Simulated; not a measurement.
**Field-gradient calculation, with input and output: ZnS**

ZnS (12 atoms in the cell), computed with DFT, r2SCAN, plane-wave PAW, default files, scalar-relativistic, no spin polarisation.

The structure derives from a Materials Project entry. It belongs to a series of runs on one base structure; here: functional r2SCAN. Figures and captions count atoms from 1; the log counts them from 0 in places.

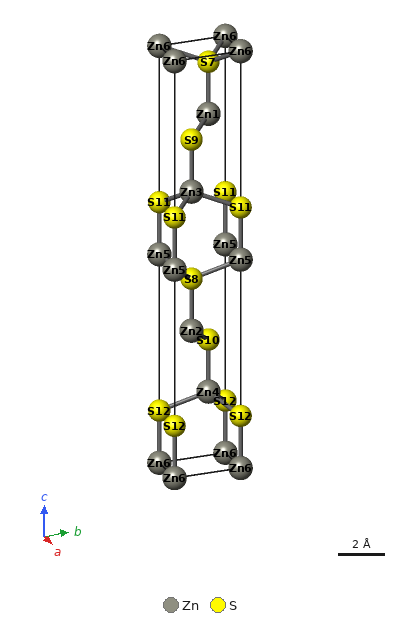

Fig. 1: The structure (ball-and-stick view of the cell of the calculation, seen slightly off an axis; atoms are numbered from 1 in the order of the input). Near neighbours in the crystal (not all of them lie inside the picture): Zn has 4 S at 2.33 to 2.34 Å; S has 4 Zn at 2.33 to 2.34 Å.

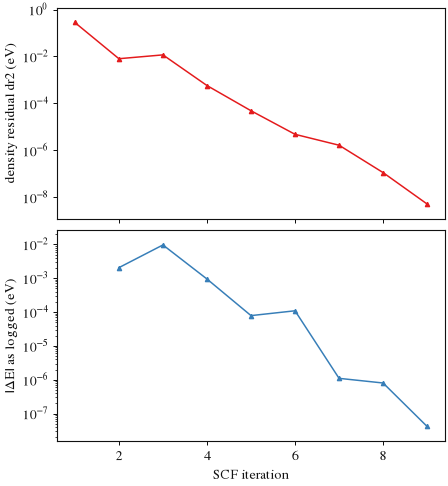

Fig. 2: Convergence of the self-consistent field: density residual dr2 and size of the energy change against the SCF iteration. The residual falls almost steadily, with no more than small rises.

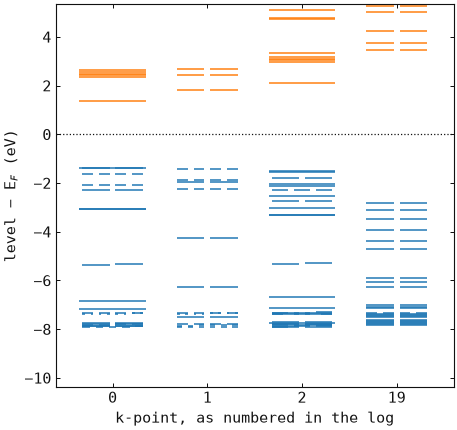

Fig. 3: Kohn–Sham levels near the Fermi level (dotted) at the few k-points that the log prints; levels within 0.02 eV of each other stand side by side. Among these points the highest filled and lowest empty levels are 2.73 eV apart, which is the gap on the mesh.

The input that produced these results follows, with the program's output.

The input
```yaml
crystal:
  lattice:
    - [3.8079618786, 0.0, 0.0]
    - [-1.9039809393, 3.2977917235, 0.0]
    - [0.0, 0.0, 18.67874373]
  atoms:
    - { symbol: Zn, position: [0.3333333333, 0.6666666667, 0.83326482] }
    - { symbol: Zn, position: [0.6666666667, 0.3333333333, 0.33326482] }
    - { symbol: Zn, position: [0.6666666667, 0.3333333333, 0.66686373] }
    - { symbol: Zn, position: [0.3333333333, 0.6666666667, 0.16686373] }
    - { symbol: Zn, position: [0.0, 0.0, 0.49994121] }
    - { symbol: Zn, position: [0.0, 0.0, 0.99994121] }
    - { symbol: S, position: [0.3333333333, 0.6666666667, 0.95811559] }
    - { symbol: S, position: [0.6666666667, 0.3333333333, 0.45811559] }
    - { symbol: S, position: [0.6666666667, 0.3333333333, 0.79170821] }
    - { symbol: S, position: [0.3333333333, 0.6666666667, 0.29170821] }
    - { symbol: S, position: [0.0, 0.0, 0.62510743] }
    - { symbol: S, position: [0.0, 0.0, 0.12510743] }
kpoints:
  mp_grid: { grid: [8, 8, 2] }
scf:
  occupations: { method: fermi_dirac, width: 0.01 }
hamiltonian:
  xc: r2scan
  pseudopotentials: { kind: paw }
output:
  forces: true
  stress: true
  populations: true
  efg:
    quadrupole_moments_barn: { Zn: 0.122, S: -0.0694 }
    contact_densities: true
```

Run as:
```bash
dft run input.yaml --threads 1 --pin off --max-ram 3072MiB --backend cpu --events-out ev --progress --plain --runs-dir out
```

What the program printed
```
Engine: dft, aarch64-unknown-linux-gnu
Pseudopotentials: kind: paw
Pseudopotential: Zn, paw, valence charge 12, recommended cutoff 500 eV (meta_gga), Zn.paw
Pseudopotential: S, paw, valence charge 6, recommended cutoff 500 eV (meta_gga), S.paw
Functional definition: r2SCAN
  parameter k0 = 0.174
  parameter k1 = 0.065
  parameter a1 = 4.9479
  exchange = r2scan_x(k0 = k0, k1 = k1, a1 = a1)
  correlation = r2scan_c
Crystal: 12 atoms, lattice volume = 234.565 Å³
Basis set: ecut = 500 eV, 5895 PW (Γ), exchange–correlation on 120×120×576 points (64 copies of the dense FFT grid, shifted against one another)
Bands: 66, of which v1, the nominal top of the filled ones, is band 54 counted from 1 (53 counted from 0)
Symmetry: 12 space group operations
Space group: P63mc (ITA 186), of the structure as read, at distance tolerance 6.2e-5 Å
k-points: 20 of 128
Non-local potential: Zn, projectors of the file, l = 0: 2, l = 1: 2, l = 2: 3, l = 3: 1
Non-local potential: S, projectors of the file, l = 0: 2, l = 1: 2, l = 2: 2
PAW form: soft (Blöchl's): semilocal exchange-correlation on the pseudo side does not see the compensation charge
PAW frozen core: Zn, regenerated for the run's functional (the file was generated under x = pbe(κ = 0.804, μ = 0.2195149727645171), c = pbe(β = 0.06672455060314922))
PAW frozen core: S, regenerated for the run's functional (the file was generated under x = pbe(κ = 0.804, μ = 0.2195149727645171), c = pbe(β = 0.06672455060314922))
PAW one-centre angular grid: Zn, 590 points (default); XC on 261 of its mesh's 2673 points in the sphere
PAW one-centre angular grid: S, 302 points (default); XC on 160 Gauss nodes
Initial density: superposition of atomic densities (neutral atoms: chi_scale 0, normalization atom), corrected by the library's trained network
Initial wavefunctions: pseudopotential atomic-orbital guess
Functional: x = r2scan, c = r2scan; τ floored in thin density (d = 2e-4 eV/Å³)
SCF iter   1: F=—  HF=-25400.705488 eV  |F-HF|=—  |Δ(HF+E_count)|=         —  Δρ=1.54e-2  dr2=2.80e-1  dr2_τ=3.98e-2  ethr=1.77e-3  ⟨swp⟩=8.9  Hψ=6283  notcnv=0  defer=10
preconditioner: auto → Resta (q_TF=auto, 2.397 Å⁻¹)  ε∞=5.8  [insulator: Δε(μ)=2.717 eV  Ē_g=11.464 eV  σ=0.010 eV  W_gap=1.00  n_scr=68 (ndim 8)  ℏωp=25.2 eV  f_vac=0.029  D(μ)=0.00/eV (n_scr^D=0)  ε∞_Penn≈5.8]
SCF iter   2: F=—  HF=-25400.703442 eV  |F-HF|=—  |Δ(HF+E_count)|=   2.05e-3  Δρ=2.37e-3  dr2=8.05e-3  dr2_τ=1.63e-3  ethr=2.60e-4  ⟨swp⟩=3.0  Hψ=2709  notcnv=0  defer=95
SCF iter   3: F=—  HF=-25400.693828 eV  |F-HF|=—  |Δ(HF+E_count)|=   9.61e-3  Δρ=3.27e-3  dr2=1.17e-2  dr2_τ=8.91e-5  ethr=7.46e-6  ⟨swp⟩=2.9  Hψ=2410  notcnv=0  defer=95
SCF iter   4: F=—  HF=-25400.692880 eV  |F-HF|=—  |Δ(HF+E_count)|=   9.47e-4  Δρ=6.68e-4  dr2=5.80e-4  dr2_τ=2.59e-5  ethr=7.46e-6  ⟨swp⟩=3.0  Hψ=2327  notcnv=0  defer=95
SCF iter   5: F=—  HF=-25400.692959 eV  |F-HF|=—  |Δ(HF+E_count)|=   7.85e-5  Δρ=1.59e-4  dr2=4.90e-5  dr2_τ=1.35e-6  ethr=5.37e-7  ⟨swp⟩=2.3  Hψ=2319  notcnv=0  defer=95
SCF iter   6: F=—  HF=-25400.692849 eV  |F-HF|=—  |Δ(HF+E_count)|=   1.09e-4  Δρ=5.43e-5  dr2=4.86e-6  dr2_τ=2.73e-8  ethr=4.54e-8  ⟨swp⟩=2.0  Hψ=2305  notcnv=0  defer=95
SCF iter   7: F=—  HF=-25400.692851 eV  |F-HF|=—  |Δ(HF+E_count)|=   1.10e-6  Δρ=3.47e-5  dr2=1.67e-6  dr2_τ=1.48e-8  ethr=4.50e-9  ⟨swp⟩=2.0  Hψ=2185  notcnv=0  defer=95
SCF iter   8: F=—  HF=-25400.692850 eV  |F-HF|=—  |Δ(HF+E_count)|=   8.01e-7  Δρ=7.54e-6  dr2=1.14e-7  dr2_τ=2.10e-9  ethr=1.55e-9  ⟨swp⟩=2.0  Hψ=2184  notcnv=0  defer=95
SCF iter   9: F=-25400.692850 eV  HF=-25400.692850 eV  |F-HF|=2.18e-9  |Δ(HF+E_count)|=   4.16e-8  Δρ=1.17e-6  dr2=5.24e-9  dr2_τ=1.20e-10  ethr=9.26e-11  ⟨swp⟩=11.0  Hψ=5839  notcnv=0
SCF 1 converged in 9 iterations: F = -25400.692850 eV  dr2 = 5.24e-9
  greatest PAW one-centre occupation: 0.983 electrons in one spin orbital (limit 2), on the Zn atom at site 4 (counted from 0), in its partial waves of l = 2
SCF converged after 9 iterations
Free energy (F): -25400.692850 eV
Harris-Foulkes:  -25400.692850 eV  (|F-HF|=2.18e-9)
Internal energy: -25400.692850 eV  (E = F + TS)
E sigma→0 (E₀):  -25400.692850 eV
Fermi energy:    7.005665 eV
--- Per-component energies (eV) ---
  E_band       = -5.717770
  E_kinetic    = 1425.597365
  E_local      = -12249.774403  (includes V_loc(G=0)·N_el)
  E_nonlocal   = 3879.602398
  E_hartree    = 5140.183925
  E_xc         = -1294.907502
  E_vxc        = -889.609450  (∫ρ·V_xc dr)
  E_paw        = -14759.396321  (= ΣΔE_a)
  E_vpaw       = -2495.910555  (= ΣTr[D̂ρ^β])
  E_aug_tail   = -0.000405  (compensation charges beyond the density's cutoff)
  E_vtau       = 44.010247  (kinetic-family band-sum trace: ∫τ·v_τ [+ j·A + Jᵃ·Aᵃ] dr)
  E_ewald      = -7540.243594
  E_core_change = -1.754313  (= ΣΔE_core)
  E_smearing   = -0.000000  (= −TS)
  E_closure    = 0.000000  (closes the sum)
  Σ components = -25400.692850   (vs F -25400.692850, Δ=0.00e0)
--- Forces (eV/Å), atoms counted from 1 ---
  atom   1  Zn     0.00000000     0.00000000     0.00062528
  atom   2  Zn    -0.00000000    -0.00000000     0.00062528
  atom   3  Zn     0.00000000     0.00000000    -0.00588182
  atom   4  Zn     0.00000000    -0.00000000    -0.00588182
  atom   5  Zn     0.00000000    -0.00000000     0.01157848
  atom   6  Zn     0.00000000     0.00000000     0.01157848
  atom   7  S     -0.00000000    -0.00000000     0.00086220
  atom   8  S      0.00000000     0.00000000     0.00086220
  atom   9  S      0.00000000    -0.00000000    -0.00574246
  atom  10  S      0.00000000     0.00000000    -0.00574246
  atom  11  S      0.00000000    -0.00000000    -0.00145956
  atom  12  S      0.00000000     0.00000000    -0.00145956
  max |Σ_I F_I| component: 3.58e-5 eV/Å
--- Stress (GPa, compression-positive) ---
        0.087555      -0.000000       0.000000
       -0.000000       0.087555      -0.000000
        0.000000      -0.000000       0.108968
  P = ⅓ Tr σ = 0.0947 GPa (0.947 kbar)
--- PAW observables at the nuclei: V_zz in 10²¹ V/m², potentials from the cell's mean, atoms counted from 1 ---
  atom   1  Zn V_zz =    +0.042821   η = 0.0000   by run symmetry: allowed   C_q = +0.1263 MHz
            electrostatic potential = -3942.417376 V   contact ρ = 166448.216448 e/Å³
  atom   2  Zn V_zz =    +0.042821   η = 0.0000   by run symmetry: allowed   C_q = +0.1263 MHz
            electrostatic potential = -3942.417376 V   contact ρ = 166448.216448 e/Å³
  atom   3  Zn V_zz =    +0.046573   η = 0.0000   by run symmetry: allowed   C_q = +0.1374 MHz
            electrostatic potential = -3942.434372 V   contact ρ = 166448.058368 e/Å³
  atom   4  Zn V_zz =    +0.046573   η = 0.0000   by run symmetry: allowed   C_q = +0.1374 MHz
            electrostatic potential = -3942.434372 V   contact ρ = 166448.058368 e/Å³
  atom   5  Zn V_zz =    -0.031748   η = 0.0000   by run symmetry: allowed   C_q = -0.0937 MHz
            electrostatic potential = -3942.417550 V   contact ρ = 166448.096239 e/Å³
  atom   6  Zn V_zz =    -0.031748   η = 0.0000   by run symmetry: allowed   C_q = -0.0937 MHz
            electrostatic potential = -3942.417550 V   contact ρ = 166448.096239 e/Å³
  atom   7  S  V_zz =    +0.064730   η = 0.0000   by run symmetry: allowed   C_q = -0.1086 MHz
            electrostatic potential = -1632.666263 V   contact ρ = 19734.919016 e/Å³
  atom   8  S  V_zz =    +0.064730   η = 0.0000   by run symmetry: allowed   C_q = -0.1086 MHz
            electrostatic potential = -1632.666263 V   contact ρ = 19734.919016 e/Å³
  atom   9  S  V_zz =    +0.005409   η = 0.0000   by run symmetry: allowed   C_q = -0.0091 MHz
            electrostatic potential = -1632.664861 V   contact ρ = 19734.925486 e/Å³
  atom  10  S  V_zz =    +0.005409   η = 0.0000   by run symmetry: allowed   C_q = -0.0091 MHz
            electrostatic potential = -1632.664861 V   contact ρ = 19734.925486 e/Å³
  atom  11  S  V_zz =    +0.217360   η = 0.0000   by run symmetry: allowed   C_q = -0.3647 MHz
            electrostatic potential = -1632.688981 V   contact ρ = 19734.937591 e/Å³
  atom  12  S  V_zz =    +0.217360   η = 0.0000   by run symmetry: allowed   C_q = -0.3647 MHz
            electrostatic potential = -1632.688981 V   contact ρ = 19734.937591 e/Å³
--- Band table (eV; the first three rows and the last of 20) ---
  k-point 0: bands = ["-8.1170", "-7.9132", "-7.8974", "-7.4341", "-7.4191", "-7.1503", "-0.9042", "-0.9008", "-0.8974", "-0.8974", "-0.8848", "-0.8782", "-0.8782", "-0.8520", "-0.8520", "-0.8139", "-0.8139", "-0.7999", "-0.7999", "-0.7819", "-0.7819", "-0.7352", "-0.7266", "-0.3679", "-0.3679", "-0.3654", "-0.3654", "-0.3537", "-0.3537", "-0.3483", "-0.3483", "-0.3242", "-0.3242", "-0.3151", "-0.3151", "-0.1494", "0.1695", "1.6471", "1.6600", "3.9315", "3.9525", "4.7243", "4.7243", "4.9276", "4.9276", "4.9344", "4.9344", "5.3759", "5.3759", "5.3889", "5.3889", "5.6082", "5.6350", "5.6350", "8.3690", "9.3684", "9.4233", "9.4974", "9.5556", "9.6581", "12.4245", "12.4502", "12.4502", "12.4854", "12.5508", "12.6790"]
  k-point 1: bands = ["-8.0619", "-8.0619", "-7.6764", "-7.6764", "-7.2272", "-7.2272", "-0.9028", "-0.9028", "-0.8902", "-0.8902", "-0.8902", "-0.8902", "-0.8510", "-0.8510", "-0.8336", "-0.8336", "-0.8336", "-0.8336", "-0.7879", "-0.7879", "-0.7879", "-0.7879", "-0.4767", "-0.4767", "-0.3664", "-0.3664", "-0.3664", "-0.3664", "-0.3518", "-0.3518", "-0.3518", "-0.3518", "-0.3191", "-0.3191", "-0.3191", "-0.3191", "0.7338", "0.7338", "2.7549", "2.7549", "4.7787", "4.7787", "4.7787", "4.7787", "5.0488", "5.0488", "5.1493", "5.1493", "5.1493", "5.1493", "5.5651", "5.5651", "5.5651", "5.5651", "8.8199", "8.8199", "9.4232", "9.4232", "9.7073", "9.7073", "12.4454", "12.4454", "12.5382", "12.5382", "12.5382", "12.5382"]
  k-point 2: bands = ["-8.0083", "-7.8132", "-7.7976", "-7.3576", "-7.3424", "-7.0903", "-0.9154", "-0.9094", "-0.8926", "-0.8791", "-0.8752", "-0.8537", "-0.8395", "-0.8314", "-0.8276", "-0.8122", "-0.8019", "-0.7840", "-0.7754", "-0.7702", "-0.7492", "-0.7136", "-0.7011", "-0.3850", "-0.3840", "-0.3776", "-0.3668", "-0.3635", "-0.3565", "-0.3528", "-0.3397", "-0.3334", "-0.3194", "-0.3122", "-0.3103", "-0.1124", "0.3339", "1.6991", "1.7110", "3.6830", "3.7122", "3.9702", "4.2565", "4.2746", "4.4713", "4.7006", "4.7094", "4.7185", "4.8699", "4.9706", "5.2102", "5.2213", "5.4747", "5.5022", "9.1235", "9.9579", "10.0721", "10.1092", "10.1678", "10.3522", "11.7557", "11.7949", "12.1236", "12.5103", "12.6844", "12.7320"]
  k-point 19: bands = ["-6.9852", "-6.9852", "-6.9204", "-6.9204", "-6.8577", "-6.8577", "-0.8113", "-0.8113", "-0.7796", "-0.7796", "-0.7225", "-0.7225", "-0.6934", "-0.6934", "-0.6555", "-0.6555", "-0.6003", "-0.6003", "-0.4869", "-0.4869", "-0.4534", "-0.4534", "-0.4101", "-0.4101", "-0.3684", "-0.3684", "-0.3473", "-0.3473", "-0.3275", "-0.3275", "-0.1339", "-0.1339", "-0.0906", "-0.0906", "-0.0165", "-0.0165", "0.7187", "0.7187", "0.9528", "0.9528", "1.1099", "1.1099", "2.2966", "2.2966", "2.6343", "2.6343", "3.0596", "3.0596", "3.5248", "3.5248", "3.9051", "3.9051", "4.1702", "4.1702", "10.4649", "10.4649", "10.7660", "10.7660", "11.2473", "11.2473", "12.0458", "12.0458", "12.2577", "12.2577", "12.6846", "12.6846"]
--- Löwdin populations: 12 sites ---
  site symbol       q [e]
     0     Zn     10.6915
     1     Zn     10.6915
     2     Zn     10.6900
     3     Zn     10.6900
     4     Zn     10.6917
     5     Zn     10.6917
     6      S      7.1196
     7      S      7.1196
     8      S      7.1169
     9      S      7.1169
    10      S      7.1206
    11      S      7.1206
  spilling = 0.010551 (of n_electrons = 108.000000)
```

Summary

- outcome: converged
- space group (tolerance 0.01 Å): P6₃mc (186)
- electrons treated: 108
- free energy: −25400.6928 eV
- Fermi energy: 7.006 eV
- gap on the k-point mesh: 2.73 eV
- pressure: 0.09 GPa
- field gradient V_zz (10²¹ V/m²): Zn 0.0428, Zn 0.0428, Zn 0.0466, Zn 0.0466, Zn −0.0317, Zn −0.0317, S 0.0647, S 0.0647 (the first 8 of 12 sites)
- largest force (length of the vector): 0.012 eV/Å
- hardware: 1 thread of Arm Neoverse V1, 24 GiB of memory available, shared host
- wall time: 1.8 min
- peak memory: 1 GiB
